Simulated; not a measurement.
# Infrared lines of NaHO

NaHO in the trigonal space group R3m, with a = 3.757 Å and c = 7.393 Å. Zone-centre modes computed with PBEsol by linear response (a plane-wave cutoff of 420 eV and 9 × 9 × 9 k-points). Each line is drawn with a width of 10 cm⁻¹, chosen for the plot; the lines are those of transverse modes, and the longitudinal ones of polar modes lie higher.

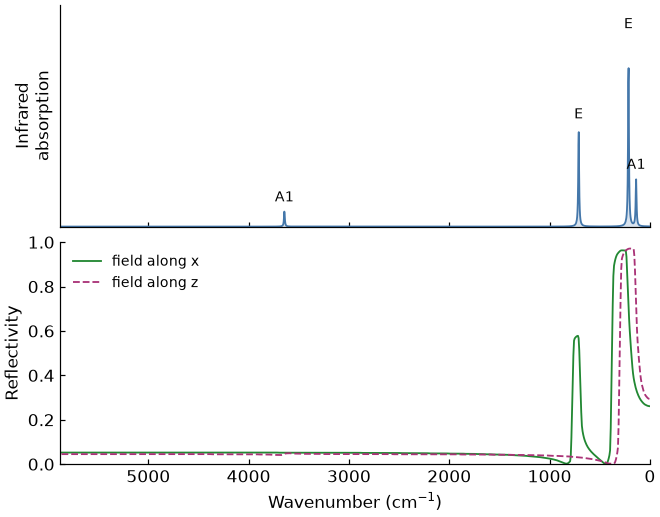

## Exercises

1. At which wavenumber is the strongest infrared line?
2. How many lines does the infrared spectrum show, counting those above 3 % of the strongest?

## Answers

1. 213.7 cm⁻¹.
2. Four, although there are 6 optical modes at the zone centre.

With the field along x more than 80 % of the light is reflected from about 225 to 365 cm⁻¹: the reststrahlen band. The reflectivity treats each mode as an oscillator whose damping is assumed to be 2 % of its frequency.

Whether NaHO takes this structure at room conditions isn't tested here.

Measured cost: 6.5 s on 4 threads of AMD EPYC 9R45 (Zen 5), shared host (DFPT phonons, PBEsol, NaHO, 3 atoms, k-mesh 9×9×9, cutoff 420 eV).
